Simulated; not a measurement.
# EuMn2Ge2: parallel and opposed starts, part 2 of 2

A self-consistent run ends on one state, which hangs on the start. Several orders of EuMn2Ge2 are therefore started and their energies compared.

Plane-wave spin-polarised DFT; first run at LDA with U = 6 eV on Eu f; each input names its own settings.

So far. Step 2 (Run 1 (ferro +++)): The run ends ferromagnetic, with moments up to 6.79 μB. Step 3 (Start 2: ferri ++−): The run ends ferrimagnetic, with moments up to 6.82 μB, 2.57 meV an atom above the first run in free energy.

## (5) Run 4 (antiferro q=(0,0,1/2) +−+−+−)

Level of this step: LDA with U = 6 eV on Eu f; plane-wave spin-polarised DFT, collinear, default PAW files, self-consistent single point.

This order needs a doubled cell of 10 atoms.

The input, input.yaml:

```yaml
crystal:
  lattice:
    - [-1.959664, 1.959664, 5.076672]
    - [1.959664, -1.959664, 5.076672]
    - [3.919328, 3.919328, -10.153344]
  atoms:
    - { symbol: Eu, position: [0.0, 0.0, 0.0], spin: 7.0 }
    - { symbol: Eu, position: [0.0, 0.0, 0.5], spin: -7.0 }
    - { symbol: Mn, position: [0.75, 0.25, 0.25], spin: 3.5 }
    - { symbol: Mn, position: [0.75, 0.25, 0.75], spin: -3.5 }
    - { symbol: Mn, position: [0.25, 0.75, 0.25], spin: 3.5 }
    - { symbol: Mn, position: [0.25, 0.75, 0.75], spin: -3.5 }
    - { symbol: Ge, position: [0.37502, 0.37502, 0.0] }
    - { symbol: Ge, position: [0.37502, 0.37502, 0.5] }
    - { symbol: Ge, position: [0.62498, 0.62498, 0.0] }
    - { symbol: Ge, position: [0.62498, 0.62498, 0.5] }
magnetization:
  spin_polarized: true
kpoints:
  mp_grid: { grid: [16, 16, 8] }
hamiltonian:
  xc: lda
  hubbard:
    sites: [{ species: Eu, l: f, u_eff: 6.0 }]
    projectors: ortho-atomic
scf:
  occupations: { method: fermi_dirac, width: 0.05 }
  lower_state_search: "off"
checkpoint:
  write: ground.run
  compress: false
  write_wavefunctions: false
  write_every: 100000
```

Run with:

```
$ dft run input.yaml --threads 4 --pin off --max-ram 8192MiB --backend cpu --events-out ev --progress --plain --runs-dir out
```

Numbers of over 12 decimals in the logs are rounded to 6 here.

The program printed:

```text
basis.fft_grid_basis auto: the FFT boxes are laid along the combinations [[1, 1, 1], [0, 1, 0], [-1, 1, 0]] of the cell's own vectors, 5.543, 5.784 and 5.543 Å long. The dense box has 40×40×40 points. Along the cell's own vectors, as sized, it would have 40×40×80, 2.00 times as many. basis.fft_grid_basis: typed keeps the cell's own vectors: state it where this run's energies or levels are differenced outside the engine with another run's, or held beside a run that keeps those vectors.
Engine: dft, aarch64-unknown-linux-gnu
Pseudopotentials: kind: paw
[...]
SCF iter  16: F=—  HF=-49360.982616 eV  |F-HF|=—  |Δ(HF+E_count)|=   1.58e-2  Δρ=2.31e-3 (↑2.31e-3 ↓2.31e-3)  dr2=7.81e-4  dr2_m=7.42e-3  M=0.000 μB ∫|m|=20.947 μB  β_m=0.48  ethr=2.72e-7  ⟨swp⟩=3.0  Hψ=85571  notcnv=0  defer=6937
SCF iter  17: F=—  HF=-49360.987066 eV  |F-HF|=—  |Δ(HF+E_count)|=   4.45e-3  Δρ=4.82e-4 (↑4.82e-4 ↓4.82e-4)  dr2=4.49e-4  dr2_m=2.12e-4  M=0.000 μB ∫|m|=20.547 μB  β_m=0.42  ethr=2.72e-7  ⟨swp⟩=2.9  Hψ=76236  notcnv=0  defer=6961
SCF iter  18: F=—  HF=-49360.987029 eV  |F-HF|=—  |Δ(HF+E_count)|=   3.70e-5  Δρ=1.68e-4 (↑1.68e-4 ↓1.68e-4)  dr2=7.99e-5  dr2_m=2.69e-5  M=0.000 μB ∫|m|=20.524 μB  β_m=0.71  ethr=2.72e-7  ⟨swp⟩=2.0  Hψ=44708  notcnv=0  defer=6961
```

Elapsed: 6.5 min, on 4 threads of Arm Neoverse V1, shared host; peak memory 6.2 GiB.

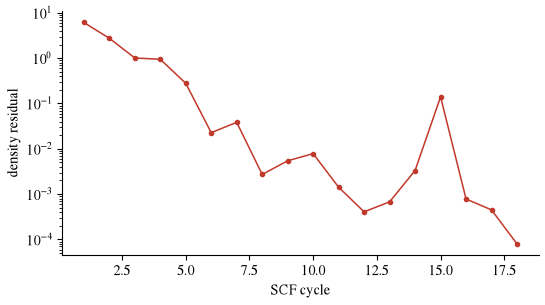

Residual by cycle in this run.

The run was cut off at its time limit.

After 18 cycles the residual stands at 8.0e-5.

## (6) Order 5, typed as antiferro q=(0,0,1/2) +−+−−+

This order needs a doubled cell of 10 atoms.

input.yaml: that of step 5 with these lines changed.

```diff
@@ -10,4 +10,4 @@
     - { symbol: Mn, position: [0.75, 0.25, 0.75], spin: -3.5 }
-    - { symbol: Mn, position: [0.25, 0.75, 0.25], spin: 3.5 }
-    - { symbol: Mn, position: [0.25, 0.75, 0.75], spin: -3.5 }
+    - { symbol: Mn, position: [0.25, 0.75, 0.25], spin: -3.5 }
+    - { symbol: Mn, position: [0.25, 0.75, 0.75], spin: 3.5 }
     - { symbol: Ge, position: [0.37502, 0.37502, 0.0] }
```

The program printed:

```text
basis.fft_grid_basis auto: the FFT boxes are laid along the combinations [[1, 1, 1], [0, 1, 0], [-1, 1, 0]] of the cell's own vectors, 5.543, 5.784 and 5.543 Å long. The dense box has 40×40×40 points. Along the cell's own vectors, as sized, it would have 40×40×80, 2.00 times as many. basis.fft_grid_basis: typed keeps the cell's own vectors: state it where this run's energies or levels are differenced outside the engine with another run's, or held beside a run that keeps those vectors.
Engine: dft, aarch64-unknown-linux-gnu
Pseudopotentials: kind: paw
[...]
with nothing else changed it takes a maximum of at least 9.20 GiB, with nothing to spare, and 10.12 GiB leaves up to a tenth: --max-ram 10.12GiB where that set the maximum, else more of the term that did, and with no share typed, where 10.12 GiB is over 0.88 of the host's memory or its container's limit, a share of 0.88 or more that holds the maximum too (--max-ram-frac F), where one does; The budget is ten elevenths [...]
```

The job ended after 16 s (4 threads; peak memory 3.3 GiB).

The input was rejected at the start.

The program's message: “Error: memory limit exceeded: the `cold-start seed` phase needs 9.20 GiB against the run's memory maximum of 8.00 GiB; largest carriers: wavefunctions 5.70 GiB, hubbard atomic tables 2.93 GiB, unmodel …”

The program's reason: memory limit exceeded: the `cold-start seed` phase needs 9.20 GiB against the run's memory maximum of 8.00 GiB.

## (7) Ranking

Lowest of the starts tried; no proof of the ground state. Ranking, by row:

| typed order | final state | order kept | energy over the lowest (meV an atom) | energy (meV a magnetic atom) | largest moment (μB) | net moment (μB a cell) | atoms |
| --- | --- | --- | --- | --- | --- | --- | --- |
| ferro +++ | ferromagnetic | yes | 0 | 0 | 6.786 | 10.36 | 5 |
| ferri ++- | ferrimagnetic | yes | 2.569 | 4.281 | 6.822 | 6.795 | 5 |

## (8) Outcome

| Quantity | Value |
| --- | --- |
| lowest state found | ferromagnetic (typed ferro +++) |
| largest site moment in that state | 6.79 μB |
| net moment a cell in that state | 10.4 μB |
| next state | ferrimagnetic, 4.28 meV a magnetic atom higher |

**Reading.** Of the runs that finished, the ferromagnetic state from the start «ferro +++» lies lowest, with moments up to 6.79 μB, 4.3 meV a magnetic atom below the next, a ferrimagnetic state. Not in the ranking, since the run did not finish: «antiferro q=(0,1/2,0) +−+−−+», «antiferro q=(0,0,1/2) +−+−+−» and «antiferro q=(0,0,1/2) +−+−−+». These are free energies at a smearing of 0.05 eV; extrapolated to zero width the step to the next state is 5.54 meV a magnetic atom.

What this leaves open: Only free energies at a smearing of 0.05 eV are compared; with states at the Fermi level the differences shift at zero width. Only 2 distinct collinear end states were compared; further patterns, canted and longer-period orders are not in the ranking. The cell is a computed entry of a database, at its computed volume; whether it is the phase that this substance takes at low temperature was not checked, so the results belong to this structure alone. The program's own search for lower states was off in the run that this rests on. The 4f shell is half filled, so it carries no orbital moment to first order.

[Logs and program files are shortened in this print: banners, set-up blocks, solver, clock and traceback lines can be left out without a mark of their own.]

[Logs are printed without paths, hosts, clocks, repeated set-up lines and the standing remarks that a program may print on its own settings, such as how far it seeks lower states.]

[Hosts, paths, dates, database ids (printed as entryN), source tags and the programs' standing remarks are cut or masked in the printed files.]

[Where a cell is said to come from a database of computed structures, the database is the Materials Project.]
